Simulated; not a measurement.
# AlN (F-43m): V_N, q = 0, part 2 of 2

Aim: the structure, spin and electronic states of V_N in AlN (F-43m) with charge 0. The model is a cell of 54 host atoms with 1 N taken out.

Plane-wave PAW DFT, r2SCAN; relaxation and single points of a defect supercell.

So far: Set-up; Relaxation, r2SCAN.

## 2. Relaxation, r2SCAN (continued)

Level of this step: plane-wave PAW DFT, r2SCAN; relaxation of all atoms of a defect supercell.

The steps of the relaxation:

```tsv
step	energy less that of the first step (eV)	largest force component (eV/Å)
1	0.0000	1.7683
2	-1.1415	1.1354
3	-1.4159	1.0972
4	-1.5985	0.1372
5	-1.6080	0.0667
6	-1.6102	0.0304
7	-1.6110	0.0150
```

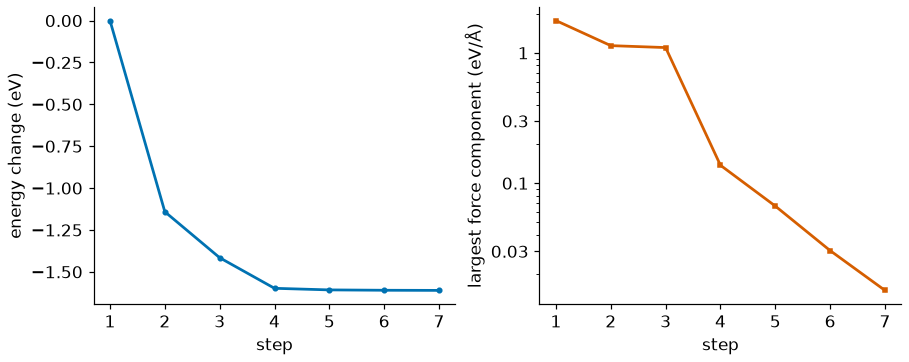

Energy and largest force along the relaxation.

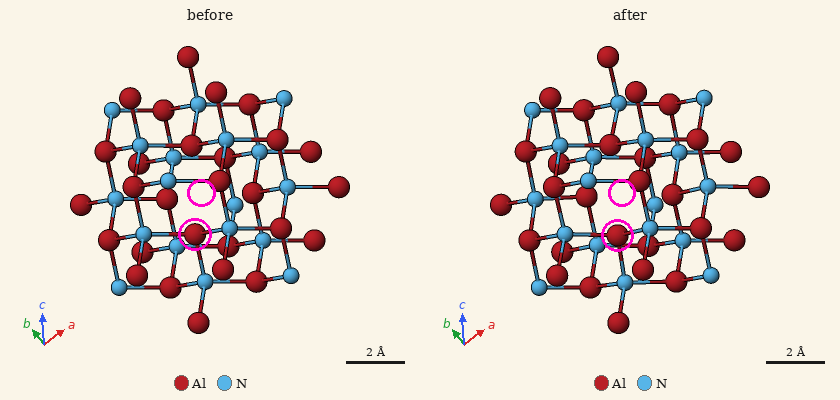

Before and after: the atoms that start within 5 Å of the centre. Al27, which moves most, is ringed if it is among them. A ring with no atom in it marks the empty centre.

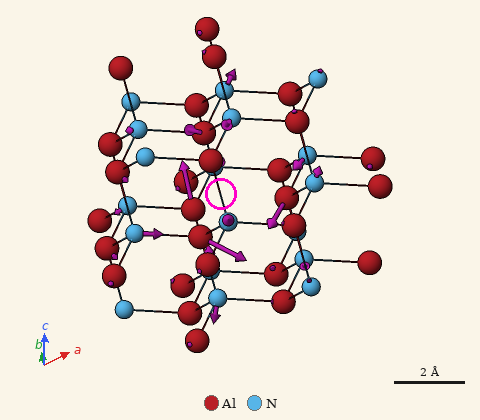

Displacements in the relaxation from the typed sites near the centre, exaggerated, the mean shift taken out; the longest in the cell stands for 0.10 Å. A ring marks the centre wherever it is empty.

The atoms that moved most (Å, from the sites as typed, ahead of the random displacement, the mean shift of all atoms taken out):

```tsv
atom	dx	dy	dz	length
Al27	-0.089	0.025	0.025	0.096
Al32	0.064	0.051	-0.028	0.086
Al28	0.064	-0.027	0.050	0.086
Al44	-0.045	-0.051	-0.051	0.085
N10	-0.026	0.027	0.027	0.046
N31	0.017	0.032	-0.027	0.045
N24	0.017	-0.027	0.031	0.045
N45	-0.015	-0.028	-0.028	0.042
```

The largest force component ends at 0.0150 eV/Å, within the tolerance of 0.02 eV/Å. The energy fell by 1.61 eV, counted from the randomly displaced start.

The atoms nearest to the centre after the run:

```tsv
atom	distance (Å)
Al44	1.863
Al28	1.886
Al32	1.889
Al27	1.913
N24	3.046
N10	3.047
N31	3.052
N45	3.055
N12	3.101
N16	3.104
N39	3.104
N43	3.107
```

## 3. Single point on the relaxed structure

The relaxed structure is kept and the sampling changed to a 2×2×2 shifted mesh. This run also reports how far each state near the gap is spread, and the spin density at the nuclei.

The sampling is now a 2×2×2 shifted mesh.

q0_M1.point/input.yaml

```yaml
crystal:
  checkpoint: "../q0_M1.relax.run"
  host: checkpoint
basis:
  ecutwfc: 500
  xc_grid: 2
hamiltonian:
  xc: r2scan
kpoints:
  mp_grid: { grid: [2, 2, 2], shift: [0.5, 0.5, 0.5] }
magnetization:
  spin_polarized: true
  initial_magnetization: 1
  spin_locking: { lock_magnetization: hard }
scf:
  occupations: { method: fermi_dirac, width: 0.01 }
  max_iter: 60
output:
  forces: true
  eigenvalues: true
  charged_corrections:
    epsilon: 4.64
    static_epsilon: 8.52
    defect_position: [0.416667, 0.416667, 0.416667]
  eigenstates: { localisation: true }
  populations: true
  efg: {}
  band_densities: [{ bands: [v1, v1] }, { bands: [c1, c1] }]
  write_density: true
  write_potential: true
  volumetric_format: npy
checkpoint:
  read: "../q0_M1.relax.run"
  write: "../q0_M1.point.run"
  compress: false
  write_wavefunctions: false
  write_every: 100000
```

Launch:

```bash
> dft run input.yaml --threads 4 --pin off --max-ram 7536MiB --backend cpu --events-out ev --progress --plain --runs-dir out
```

Numbers of over 12 decimals in the logs are rounded to 6 here.

Log:

```text
[...]
crystal.checkpoint: the structure is that of <dir>, a `relax` run, at its step 7: its result, under r2scan at a charge of 0 e; 53 atoms read, 0 with a starting moment; crystal.structure_sha256 for this input is
[...]
Crystal: 53 atoms, lattice volume = 563.217 Å³
Basis set: ecut = 500 eV, 14331 PW (Γ), exchange–correlation on 144×144×144 points (8 copies of the dense FFT grid, shifted against one another)
Bands: 159, of which v1, the nominal top of the filled ones, is band 106 counted from 1 (105 counted from 0)
Symmetry: 1 space group operations
[...]
k-points: 4 of 8 (time reversal used)
[...]
Stability of the state it starts from, as read at its close in the collinear treatment: not read, because the mixer in use, unlike msr1, does not test its closes by its own steps (another_mixer); its run was given moments
Starting moments: Σ|m| = 1 μB on 53 of 53 sites; this step starts from the density that it was given
[...]
SCF iter  11: F=-24676.659681 eV  HF=-24676.659681 eV  |F-HF|=2.44e-9  |Δ(HF+E_count)|=   9.21e-9  Δρ=8.29e-7 (↑8.12e-7 ↓8.29e-7)  dr2=1.37e-8  dr2_τ=9.30e-11  dr2_m=1.56e-10  M=1.000 μB ∫|m|=1.175 μB  ethr=1.71e-11  ⟨swp⟩=6.6  Hψ=5416  notcnv=0
SCF 1 converged in 11 iterations: F = -24676.659681 eV  dr2 = 1.37e-8
[...]
this state was not tested for a lower state beside it, because the mixer in use, unlike msr1, does not test its closes by its own steps (another_mixer; see scf.mixing.algorithm and scf.lower_state_search)
SCF converged after 11 iterations
Magnetization: 1.0000 μB (106.0000 up, 105.0000 down)
Absolute magnetization: 1.1841 μB (∫|ρ↑−ρ↓|, with the PAW one-centre terms)
[...]
Per-site moments (μB) at R_I (Å): [(0.000285954, 0.778783), (0.000329074, 0.778730), (0.00262324, 0.778006), [... 50 left out ...]
Free energy (F): -24676.659681 eV
[...]
Internal energy: -24676.659681 eV  (E = F + TS)
E sigma→0 (E₀):  -24676.659681 eV
Fermi energy:    10.392358 (↑ 10.392358, ↓ 9.031660) eV
[...]
--- Forces (eV/Å), atoms counted from 1 ---
  atom   1  Al     0.03958207     0.05139920     0.04725602
  atom   2  N     -0.03907151    -0.02458410    -0.01972900
  [... 7 atoms left out ...]
  atom  10  N     -0.05107539    -0.00202983     0.00196017
  [... 1 atom left out ...]
  atom  12  N      0.07673556     0.03528341    -0.03325092
  [... 3 atoms left out ...]
  atom  16  N      0.07112700    -0.03785967     0.03663563
  [... 7 atoms left out ...]
  atom  24  N      0.03759896    -0.04202188    -0.03290308
  [... 2 atoms left out ...]
  atom  27  Al     0.11068694     0.10346555     0.10188868
  atom  28  Al     0.00160686    -0.13830602    -0.06522849
  [... 2 atoms left out ...]
  atom  31  N      0.04169507    -0.03197598    -0.04966893
  atom  32  Al    -0.00059465    -0.07099014    -0.12931393
  [... 11 atoms left out ...]
  atom  44  Al    -0.12637664    -0.01399902    -0.01477088
  atom  45  N      0.02483071    -0.06496655    -0.06637240
  [... 8 atoms left out ...]
  max |Σ_I F_I| component: 6.91e-2 eV/Å
--- PAW observables at the nuclei: V_zz in 10²¹ V/m², potentials from the cell's mean, atoms counted from 1 ---
  [... 18 lines on atoms farther from the defect left out ...]
  atom  10  N  V_zz =    +1.270524   η = 0.0614   by run symmetry: allowed
            electrostatic potential = -516.252553 V   contact ρ = 1409.304483 e/Å³   contact ρ_s (e/Å³): all electrons -0.030027, valence -0.031742
  [... 2 lines on atoms farther from the defect left out ...]
  atom  12  N  V_zz =    +0.375858   η = 0.5751   by run symmetry: allowed
[...]
atom  16  N  V_zz =    +0.377991   η = 0.5743   by run symmetry: allowed
[...]
atom  24  N  V_zz =    +1.249324   η = 0.1417   by run symmetry: allowed
[...]
atom  27  Al V_zz =    +2.831147   η = 0.3773   by run symmetry: allowed
[...]
atom  28  Al V_zz =    +2.662602   η = 0.3414   by run symmetry: allowed
[...]
atom  31  N  V_zz =    +1.251322   η = 0.1435   by run symmetry: allowed
[...]
atom  32  Al V_zz =    +2.646462   η = 0.3484   by run symmetry: allowed
[...]
atom  44  Al V_zz =    +2.525116   η = 0.3427   by run symmetry: allowed
[...]
atom  45  N  V_zz =    +1.278066   η = 0.0109   by run symmetry: allowed
[...]
--- Band table (eV; the first three rows and the last of 8) ---
[...]
[... further k-points left out ...]
--- Löwdin populations: 53 sites ---
  site symbol       q [e]    m [muB]
     0     Al      1.8708     0.0013
     1      N      6.0611     0.0008
  [... 7 atoms left out ...]
     9      N      6.0386    -0.0026
  [... 1 atom left out ...]
    11      N      6.0555     0.0259
  [... 3 atoms left out ...]
    15      N      6.0556     0.0259
  [... 7 atoms left out ...]
    23      N      6.0371    -0.0031
  [... 2 atoms left out ...]
    26     Al      2.1364     0.1619
    27     Al      2.1435     0.1445
  [... 2 atoms left out ...]
    30      N      6.0370    -0.0031
    31     Al      2.1441     0.1447
  [... 11 atoms left out ...]
    43     Al      2.1512     0.1328
    44      N      6.0384    -0.0022
  [... 8 atoms left out ...]
  spilling = 0.008599 (of n_electrons = 211.000000)
--- Band densities, each state counted as filled ---
  window                                       electrons  max residual (eV)  cut levels
  bands: [v1, v1]                    1.000000 + 1.000000             4.6e-4           0
  bands: [c1, c1]                    1.000000 + 1.000000             4.9e-4           0
```

The job ended after 2.1 min (4 threads of Arm Neoverse V1, shared host; peak memory 2.9 GiB).

In the SCF lines HF is the Harris–Foulkes energy and dr2 the Hartree energy of the density residual, in eV; the loop may stop once dr2 is under the threshold and the program's other checks hold. Hψ counts applications of the Hamiltonian.

Under r2SCAN at a 2×2×2 shifted mesh the largest force component on this structure is 0.14 eV/Å, so it isn't at rest in these settings.

States next to the filling edge at the first k-point, on the run's own zero (eigenstates.tsv). The participation number counts the atoms that a state is spread over, of 53; bands count from 0.

```tsv
spin	band	energy (eV)	occupation	participation	largest share on	share
down	99	6.210	1.00	30.2	N24	0.05
down	100	6.267	1.00	29.9	N53	0.06
down	101	6.274	1.00	29.4	N53	0.07
down	102	6.477	1.00	29.6	N35	0.06
down	103	6.480	1.00	28.3	N47	0.06
down	104	6.910	1.00	11.7	Al44	0.14
down	105	11.066	0.00	16.3	Al27	0.17
down	106	11.529	0.00	14.8	Al32	0.14
down	107	11.644	0.00	25.4	Al44	0.10
down	108	11.741	0.00	42.1	Al44	0.06
down	109	11.786	0.00	46.3	Al28	0.04
up	100	6.249	1.00	30.5	N53	0.06
up	101	6.263	1.00	29.4	N53	0.07
up	102	6.466	1.00	29.3	N35	0.06
up	103	6.469	1.00	27.8	N47	0.06
up	104	6.651	1.00	14.2	Al44	0.12
up	105	10.075	1.00	12.5	Al27	0.15
up	106	11.299	0.00	17.0	Al44	0.15
up	107	11.470	0.00	37.3	Al27	0.07
up	108	11.580	0.00	16.6	Al28	0.13
up	109	11.780	0.00	44.4	Al28	0.05
up	110	11.799	0.00	47.8	Al27	0.03
```

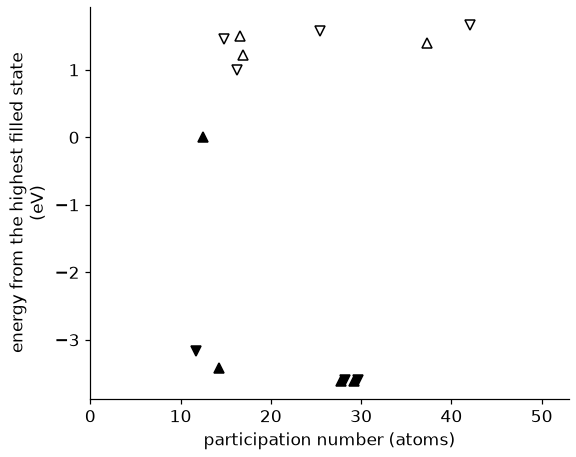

States next to the filling edge at the first k-point: energy against spread. Filled marks are occupied, open marks empty; triangles up and down are the spins.

Under r2SCAN at the first k-point of a 2×2×2 shifted mesh, the highest filled state is spin up, spread over 12 of 53 atoms, and the lowest empty one, 0.99 eV above it, is spin down, spread over 16 of 53 atoms.

Valence electrons by atom (Löwdin), nearest atoms first, with the excess over far atoms of the same element, which can also hold differences between inequivalent host sites (the log counts sites from 0):

```tsv
atom	distance from the centre (Å)	electrons	excess
Al44	1.86	2.151	0.276
Al28	1.89	2.144	0.269
Al32	1.89	2.144	0.269
Al27	1.91	2.136	0.262
N24	3.05	6.037	-0.024
N10	3.05	6.039	-0.022
N31	3.05	6.037	-0.024
N45	3.05	6.038	-0.022
```

The atoms' spheres hold 0.29 of the 1 μB, none over 0.03 μB.

Contact couplings A = (2/3) μ0 ge μB gN μN ρs / (2S h), for each element's most abundant magnetic isotope:

```tsv
atom	isotope	distance from the centre (Å)	contact spin density (e/Å³)	A (MHz)
Al27	27Al	1.91	0.998	172.4
Al32	27Al	1.89	0.863	149.1
Al28	27Al	1.89	0.860	148.6
Al44	27Al	1.86	0.715	123.6
Al7	27Al	4.76	0.123	21.3
Al3	27Al	4.76	0.123	21.3
Al25	27Al	4.76	0.113	19.5
Al21	27Al	4.76	0.113	19.5
N22	14N	3.12	0.343	16.4
N26	14N	3.13	0.343	16.4
```

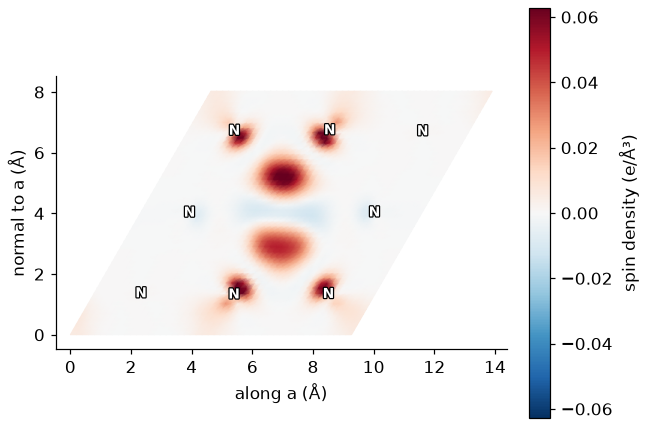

Spin density in the ac plane at fractional y = 0.417, through the centre, with atoms of N within 0.45 Å of it.

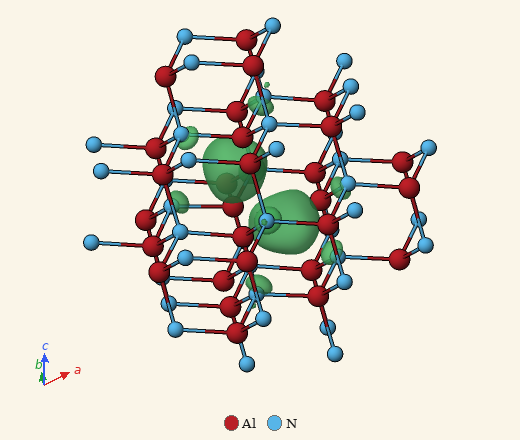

Surface of spin density = 0.029 e/Å³, which holds about 50 % of the integral of its size. Atoms within 5.5 Å of the centre are drawn.

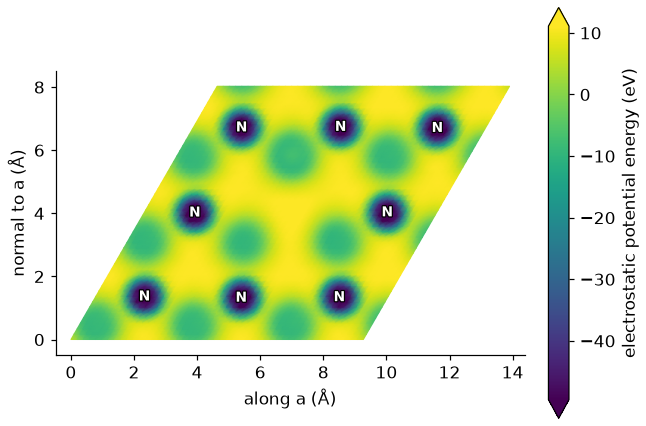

Electrostatic potential energy in the ac plane at fractional y = 0.417, through the centre, with atoms of N within 0.45 Å of it. With pseudopotentials it is smooth inside the atoms' cores, unlike the true potential.

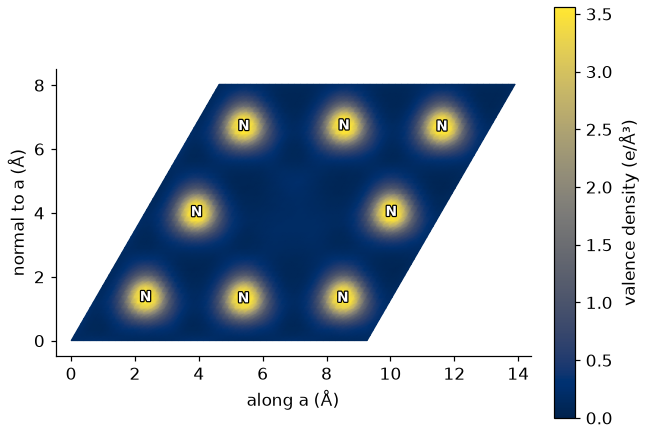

Valence density in the ac plane at fractional y = 0.417, through the centre, with atoms of N within 0.45 Å of it. It is the smooth field of the valence electrons, not physical close to the nuclei.

From the caveats of place-levels on the r2SCAN run of this state at a 2×2×2 shifted mesh, each cut to its opening words:

- charge 0 (1 μB): flagged: stability check not made

## 4. Results

```yaml
charge: 0
total_moment: 1.00 μB, locked in the input
energy_gained_in_the_first_finished_relaxation_of_this_state_as_set_up: 1.61 eV, from the randomly displaced start
largest_displacement_from_the_ideal_sites: 0.10 Å
atoms_nearest_to_the_centre: Al 1.86, Al 1.89, Al 1.89, Al 1.91, N 3.05, N 3.05, N 3.05, N 3.05, N 3.10, N 3.10, N 3.10 Å
highest_filled_state_at_the_first_k_point: spin up, spread over 12 of 53 atoms
lowest_empty_state_at_the_first_k_point: 0.99 eV above it, spin down, spread over 16 of 53 atoms
largest_contact_hyperfine_coupling: 172 MHz (27Al, Al27)
```

At charge 0 the cell relaxes by 1.61 eV from its start (a figure that depends in part on that start) in its first finished relaxation; after the last one (r2SCAN) atoms stand up to 0.10 Å from the ideal sites; at the first k-point the highest filled state is spread over 12 of 53 atoms and the lowest empty one lies 0.99 eV above it. place-levels (r2SCAN) holds charge 0 at 1 μB, and puts (+1/0) at 3.60 eV and (0/−1) at 4.34 eV above the valence top, with a gap of 3.93 eV. The energy fell by 1.611 eV from the randomly displaced start; against the sites as typed, Al27 ends farthest off, by 0.10 Å, once the mean shift is taken out. Limits: r2SCAN makes the gap too small and tends to spread out bound carriers; force components of up to 0.14 eV/Å remain in a run at the final settings.

[Logs are printed without paths, hosts, clocks, repeated set-up lines and the standing remarks that a program may print on its own settings, such as how far it seeks lower states.]

[Hosts, paths, dates, database ids (printed as entryN), source tags and the programs' standing remarks are cut or masked in the printed files.]

[A defect's name tells the site on which it was built; relaxed atoms can leave that site.]

[For some hosts the program warned that the k-mesh of the response run may be too coarse for force constants and the static dielectric constant; such warnings are not shown here.]
